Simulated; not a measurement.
**Li$_{6}$ClF$_{6}$: single-point calculation (part 1 of 2)**

System: Li$_{6}$ClF$_{6}$ (slab, 26 atoms in the cell).
Method: DFT PBE+D3(BJ), scalar-relativistic, plane waves, PAW, no spin polarisation.

The structure derives from an entry of the Crystallography Open Database. It belongs to a series of runs on one base structure; here: the whole at its places in the relaxed adsorbed structure. Figures and captions count atoms from 1; the log counts them from 0 in places.

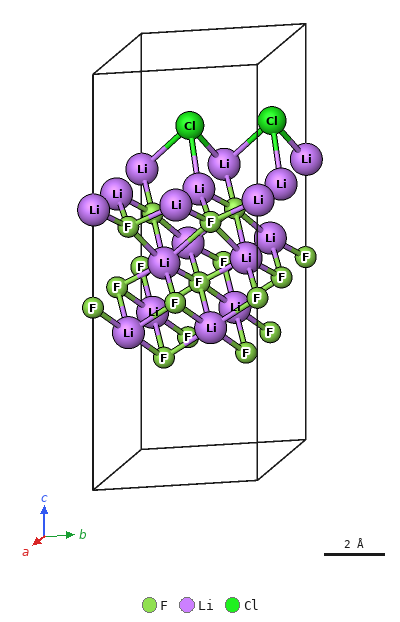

*The input geometry (ball-and-stick view of the cell of the calculation, with the vacuum cut short, seen slightly off an axis).*

Input file
```yaml
crystal:
  lattice:
    - [5.6574267962, 0.0, 0.0]
    - [-2.8287133981, 4.8994753256, 0.0]
    - [0.0, 0.0, 23.774087045]
  atoms:
    - { symbol: F, position: [0.1666666667, 0.3333333333, 0.336500829] }
    - { symbol: F, position: [0.1666666667, 0.8333333333, 0.336500829] }
    - { symbol: F, position: [0.6666666667, 0.3333333333, 0.336500829] }
    - { symbol: F, position: [0.6666666667, 0.8333333333, 0.336500829] }
    - { symbol: Li, position: [0.3333333333, 0.1666666667, 0.385075456] }
    - { symbol: Li, position: [0.3333333333, 0.6666666667, 0.385075456] }
    - { symbol: Li, position: [0.8333333333, 0.1666666667, 0.385075456] }
    - { symbol: Li, position: [0.8333333333, 0.6666666667, 0.385075456] }
    - { symbol: F, position: [0.5, 0.5, 0.4336500829] }
    - { symbol: F, position: [0.5, 0.0, 0.4336500829] }
    - { symbol: F, position: [0.0, 0.5, 0.4336500829] }
    - { symbol: F, position: [0.0, 0.0, 0.4336500829] }
    - { symbol: Li, position: [0.6659849054, 0.3329753784, 0.4741436046] }
    - { symbol: Li, position: [0.6659740228, 0.8328736847, 0.4741387427] }
    - { symbol: Li, position: [0.1683591147, 0.3341594616, 0.4736242158] }
    - { symbol: Li, position: [0.1683139653, 0.8341211509, 0.4736138559] }
    - { symbol: F, position: [0.8273766409, 0.6638601482, 0.5387263657] }
    - { symbol: F, position: [0.8272239285, 0.1636867812, 0.5387724749] }
    - { symbol: F, position: [0.3328735532, 0.6664964433, 0.5289291676] }
    - { symbol: F, position: [0.3328547314, 0.1665178722, 0.528930475] }
    - { symbol: Li, position: [0.0179233247, 0.5089771808, 0.5767567397] }
    - { symbol: Li, position: [0.017914039, 0.0090873654, 0.5767629486] }
    - { symbol: Li, position: [0.4835845854, 0.4918546563, 0.5686311231] }
    - { symbol: Li, position: [0.483512624, -0.008209273, 0.568652698] }
    - { symbol: Cl, position: [0.2183712198, 0.8592442694, 0.6471122002] }
    - { symbol: Cl, position: [0.2182122696, 1.3591388076, 0.6471097384] }
basis:
  ecutwfc: 420
kpoints:
  mp_grid: { grid: [3, 3, 1] }
hamiltonian:
  xc: pbe
  dispersion: d3bj
scf:
  occupations: { method: gaussian, width: 0.05 }
output:
  forces: true
  eigenvalues: true
  write_density: true
  volumetric_format: npy
efield:
  axis: 3
  dipole_correction: true
  ramp_width: 0.04
```

Run as:
```bash
dft run input.yaml --threads 2 --pin off --max-ram 5120MiB --backend cpu --events-out ev --progress --plain --runs-dir out
```

The program's output
```
Engine: dft, aarch64-unknown-linux-gnu
Pseudopotentials: kind: paw
Pseudopotential: F, paw, valence charge 7, recommended cutoff 420 eV (normal), F.paw
Pseudopotential: Li, paw, valence charge 3, recommended cutoff 420 eV (normal), Li.paw
Pseudopotential: Cl, paw, valence charge 7, recommended cutoff 420 eV (normal), Cl.paw
Functional definition: PBE
  parameter kappa = 0.804
  parameter beta = 0.06672455060314922
  exchange = pbe_x(kappa = kappa, mu = beta*pi^2/3)
  correlation = pbe_c(beta = beta)
Crystal: 26 atoms, lattice volume = 658.980 Å³
Basis set: ecut = 420 eV, 12847 PW (Γ), exchange–correlation on 80×80×320 points (8 copies of the dense FFT grid, shifted against one another)
Bands: 93, of which v1, the nominal top of the filled ones, is band 67 counted from 1 (66 counted from 0)
Symmetry: 1 space group operations
Space group: P1 (ITA 1), of the structure as read, at distance tolerance 8.7e-5 Å
k-points: 5 of 9 (time reversal used)
Non-local potential: F, projectors of the file, l = 0: 2, l = 1: 2, l = 2: 1
Non-local potential: Li, projectors of the file, l = 0: 3, l = 1: 2, l = 2: 1
Non-local potential: Cl, projectors of the file, l = 0: 2, l = 1: 2, l = 2: 2
PAW form: soft (Blöchl's): semilocal exchange-correlation on the pseudo side does not see the compensation charge
PAW one-centre angular grid: F, 110 points (default); XC on 64 Gauss nodes
PAW one-centre angular grid: Li, 110 points (default); XC on 64 Gauss nodes
PAW one-centre angular grid: Cl, 110 points (default); XC on 64 Gauss nodes
Initial density: superposition of atomic densities (neutral atoms: chi_scale 0, normalization atom), corrected by the library's trained network
Initial wavefunctions: pseudopotential atomic-orbital guess
Functional: x = pbe(κ = 0.804, μ = 0.2195149727645171), c = pbe(β = 0.06672455060314922)
SCF iter   1: F=—  HF=-14348.546256 eV  |F-HF|=—  |Δ(HF+E_count)|=         —  Δρ=3.60e-3  dr2=3.97e-1  ethr=1.77e-3  p=0.904 e·Å  D=2.48e-1 V/Å  ΔV_dip=-5.90 eV  dr2_dipole=7.77e-2  V_vac-E_F(+/−)=5.86/11.76 eV  ⟨swp⟩=9.6  Hψ=2639  notcnv=0  defer=76
efield: sawtooth ramp at fractional position 0.9718 (placed from the atoms, in the widest stretch of the axis that holds none; the zero of the levels goes with the place), width 0.0400; the density the first Hamiltonian is built on has a dipole p = 0.904 e·Å; the dipole correction subtracts the counter field D = 2.48e-1 V/Å, which shifts the + side's vacuum level by -5.90 eV against the − side's; the planar-averaged density in the ramp window peaks in size at 1.1e-5 e/Å³
preconditioner: auto → LDOS  [insulator: Δε(μ)=0.210 eV  Ē_g=13.934 eV  σ=0.050 eV  W_gap=0.67  n_scr=92 (ndim 8)  ℏωp=14.0 eV  f_vac=0.598  D(μ)=13.73/eV (n_scr^D=80)  ε∞_Penn≈2.0  β→1.0]
SCF iter   2: F=—  HF=-14353.680141 eV  |F-HF|=—  |Δ(HF+E_count)|=    5.13e0  Δρ=4.28e-2  dr2=9.67e1  ethr=2.97e-4  p=1.735 e·Å  D=4.76e-1 V/Å  ΔV_dip=-11.33 eV  dr2_dipole=5.37e1  V_vac-E_F(+/−)=-0.09/11.23 eV  ⟨swp⟩=4.2  Hψ=1104  notcnv=0  defer=102  recentre
SCF iter   3: F=—  HF=-14348.530254 eV  |F-HF|=—  |Δ(HF+E_count)|=    5.15e0  Δρ=2.65e-3  dr2=2.41e-1  ethr=2.97e-4  p=0.868 e·Å  D=2.38e-1 V/Å  ΔV_dip=-5.66 eV  dr2_dipole=5.15e-2  V_vac-E_F(+/−)=5.98/11.64 eV  ⟨swp⟩=3.8  Hψ=1012  notcnv=0  defer=98
SCF iter   4: F=—  HF=-14348.574377 eV  |F-HF|=—  |Δ(HF+E_count)|=   4.41e-2  Δρ=9.98e-3  dr2=3.42e0  ethr=1.80e-4  p=0.867 e·Å  D=2.38e-1 V/Å  ΔV_dip=-5.66 eV  dr2_dipole=1.52e0  V_vac-E_F(+/−)=5.97/11.63 eV  ⟨swp⟩=2.0  Hψ=637  notcnv=0  defer=98  recentre
SCF iter   5: F=—  HF=-14348.524192 eV  |F-HF|=—  |Δ(HF+E_count)|=   5.02e-2  Δρ=3.10e-3  dr2=2.47e-1  ethr=1.80e-4  p=0.848 e·Å  D=2.33e-1 V/Å  ΔV_dip=-5.54 eV  dr2_dipole=1.24e-1  V_vac-E_F(+/−)=6.02/11.56 eV  ⟨swp⟩=1.8  Hψ=540  notcnv=0  defer=98
SCF iter   6: F=—  HF=-14348.536950 eV  |F-HF|=—  |Δ(HF+E_count)|=   1.28e-2  Δρ=7.25e-3  dr2=1.65e0  ethr=1.80e-4  p=0.795 e·Å  D=2.18e-1 V/Å  ΔV_dip=-5.19 eV  dr2_dipole=6.90e-1  V_vac-E_F(+/−)=6.25/11.44 eV  ⟨swp⟩=3.0  Hψ=483  notcnv=0  defer=98  recentre
SCF iter   7: F=—  HF=-14348.525306 eV  |F-HF|=—  |Δ(HF+E_count)|=   1.16e-2  Δρ=5.26e-3  dr2=8.33e-1  ethr=1.80e-4  p=0.812 e·Å  D=2.23e-1 V/Å  ΔV_dip=-5.30 eV  dr2_dipole=3.63e-1  V_vac-E_F(+/−)=6.17/11.47 eV  ⟨swp⟩=3.0  Hψ=394  notcnv=0  defer=98
SCF iter   8: F=—  HF=-14348.529811 eV  |F-HF|=—  |Δ(HF+E_count)|=   4.50e-3  Δρ=6.61e-3  dr2=1.33e0  ethr=1.80e-4  p=0.769 e·Å  D=2.11e-1 V/Å  ΔV_dip=-5.02 eV  dr2_dipole=5.33e-1  V_vac-E_F(+/−)=6.35/11.37 eV  ⟨swp⟩=3.0  Hψ=396  notcnv=0  defer=98
SCF iter   9: F=—  HF=-14348.570744 eV  |F-HF|=—  |Δ(HF+E_count)|=   4.09e-2  Δρ=9.22e-3  dr2=2.60e0  ethr=1.80e-4  p=0.685 e·Å  D=1.88e-1 V/Å  ΔV_dip=-4.47 eV  dr2_dipole=9.19e-1  V_vac-E_F(+/−)=6.76/11.23 eV  ⟨swp⟩=3.0  Hψ=547  notcnv=0  defer=100
SCF iter  10: F=—  HF=-14348.516092 eV  |F-HF|=—  |Δ(HF+E_count)|=   5.47e-2  Δρ=1.09e-3  dr2=5.33e-2  ethr=1.80e-4  p=0.757 e·Å  D=2.08e-1 V/Å  ΔV_dip=-4.94 eV  dr2_dipole=2.22e-2  V_vac-E_F(+/−)=6.26/11.20 eV  ⟨swp⟩=2.8  Hψ=516  notcnv=0  defer=100
SCF iter  11: F=—  HF=-14348.517498 eV  |F-HF|=—  |Δ(HF+E_count)|=   1.41e-3  Δρ=1.41e-3  dr2=8.47e-2  ethr=3.98e-5  p=0.758 e·Å  D=2.08e-1 V/Å  ΔV_dip=-4.95 eV  dr2_dipole=3.57e-2  V_vac-E_F(+/−)=6.16/11.10 eV  ⟨swp⟩=2.0  Hψ=543  notcnv=0  defer=100
SCF iter  12: F=—  HF=-14348.517201 eV  |F-HF|=—  |Δ(HF+E_count)|=   2.97e-4  Δρ=1.42e-4  dr2=8.33e-5  ethr=3.98e-5  p=0.760 e·Å  D=2.09e-1 V/Å  ΔV_dip=-4.96 eV  dr2_dipole=1.37e-6  V_vac-E_F(+/−)=6.12/11.08 eV  ⟨swp⟩=2.0  Hψ=377  notcnv=0  defer=100
SCF iter  13: F=—  HF=-14348.517336 eV  |F-HF|=—  |Δ(HF+E_count)|=   1.35e-4  Δρ=3.71e-4  dr2=4.77e-3  ethr=6.22e-8  p=0.762 e·Å  D=2.09e-1 V/Å  ΔV_dip=-4.97 eV  dr2_dipole=2.02e-3  V_vac-E_F(+/−)=6.11/11.09 eV  ⟨swp⟩=2.8  Hψ=741  notcnv=0  defer=100
SCF iter  14: F=—  HF=-14348.517334 eV  |F-HF|=—  |Δ(HF+E_count)|=   2.11e-6  Δρ=1.84e-4  dr2=8.56e-4  ethr=6.22e-8  p=0.761 e·Å  D=2.09e-1 V/Å  ΔV_dip=-4.97 eV  dr2_dipole=3.37e-4  V_vac-E_F(+/−)=6.12/11.09 eV  ⟨swp⟩=2.2  Hψ=613  notcnv=0  defer=100
SCF iter  15: F=—  HF=-14348.517340 eV  |F-HF|=—  |Δ(HF+E_count)|=   5.34e-6  Δρ=6.51e-5  dr2=1.14e-4  ethr=6.22e-8  p=0.761 e·Å  D=2.09e-1 V/Å  ΔV_dip=-4.97 eV  dr2_dipole=4.50e-5  V_vac-E_F(+/−)=6.12/11.09 eV  ⟨swp⟩=2.0  Hψ=473  notcnv=0  defer=100
SCF iter  16: F=—  HF=-14348.517339 eV  |F-HF|=—  |Δ(HF+E_count)|=   1.14e-6  Δρ=8.71e-6  dr2=4.82e-7  ethr=6.22e-8  p=0.761 e·Å  D=2.09e-1 V/Å  ΔV_dip=-4.97 eV  dr2_dipole=4.95e-8  V_vac-E_F(+/−)=6.12/11.09 eV  ⟨swp⟩=1.0  Hψ=365  notcnv=0  defer=100
SCF iter  17: F=—  HF=-14348.517340 eV  |F-HF|=—  |Δ(HF+E_count)|=   1.82e-6  Δρ=8.73e-6  dr2=1.46e-6  ethr=3.59e-10  p=0.761 e·Å  D=2.09e-1 V/Å  ΔV_dip=-4.97 eV  dr2_dipole=4.67e-7  V_vac-E_F(+/−)=6.12/11.09 eV  ⟨swp⟩=2.8  Hψ=643  notcnv=0  defer=100
SCF iter  18: F=-14348.517342 eV  HF=-14348.517341 eV  |F-HF|=1.05e-6  |Δ(HF+E_count)|=   8.27e-7  Δρ=3.05e-6  dr2=7.51e-8  ethr=7.46e-11  p=0.761 e·Å  D=2.09e-1 V/Å  ΔV_dip=-4.97 eV  dr2_dipole=6.17e-9  V_vac-E_F(+/−)=6.12/11.09 eV  ⟨swp⟩=21.0  Hψ=3242  notcnv=0
SCF 1 converged in 18 iterations: F = -14348.517342 eV  dr2 = 7.51e-8
  greatest PAW one-centre occupation: 1.000 electrons in one spin orbital (limit 2), on the Li atom at site 23 (counted from 0), in its partial waves of l = 0
```

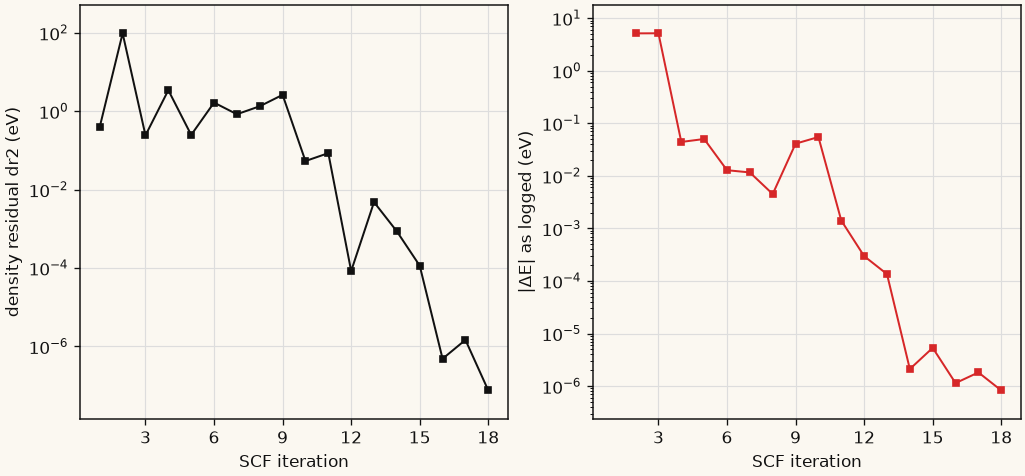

*Convergence of the self-consistent field: density residual dr2 and size of the energy change against the SCF iteration.*

The residual falls unevenly and jumps up by a factor of two or more 5 times on the way down.

```
SCF converged after 18 iterations
Free energy (F): -14348.517342 eV
Harris-Foulkes:  -14348.517341 eV  (|F-HF|=1.05e-6)
Internal energy: -14348.496354 eV  (E = F + TS)
E sigma→0 (E₀):  -14348.506848 eV
Entropy (-TS):   -0.020988 eV (-0.807 meV/atom)
Fermi energy:    -3.989402 eV
Dipole field:    D = 0.208799 V/Å  (p = 0.760394 e·Å, saw-weighted, corrected)
Work function:   Φ+ = 6.1214 eV   Φ− = 11.0855 eV
Levels:          The Fermi level and band energies are counted from a zero that moves with the ramp; work functions are not
--- Per-component energies (eV) ---
  E_band       = -2486.834454
  E_kinetic    = 3079.333814
  E_local      = -108763.912047  (includes V_loc(G=0)·N_el)
  E_nonlocal   = 543.351154
  E_hartree    = 52613.491979
  E_xc         = -1310.723164
  E_vxc        = -1650.177648  (∫ρ·V_xc dr)
  E_paw        = -3976.998946  (= ΣΔE_a)
  E_vpaw       = -938.258757  (= ΣTr[D̂ρ^β])
  E_aug_tail   = 0.025145  (compensation charges beyond the density's cutoff)
  E_efield     = 0.079385  (sawtooth field / dipole correction)
  E_vefield    = 15.799876  (∫n·V_field dr)
  E_ewald      = 43470.495855
  E_disp       = -3.639529  (pairwise vdW)
  E_smearing   = -0.020988  (= −TS)
  E_closure    = 0.000000  (closes the sum)
  Σ components = -14348.517342   (vs F -14348.517342, Δ=0.00e0)
```

Timing: the PBE+D3(BJ) single point behind this (26 atoms in its input) needed 28 s on 2 threads of Arm Neoverse V1, with a peak memory of 1 GiB. The host was shared, so the time is rough. The program was a development build.
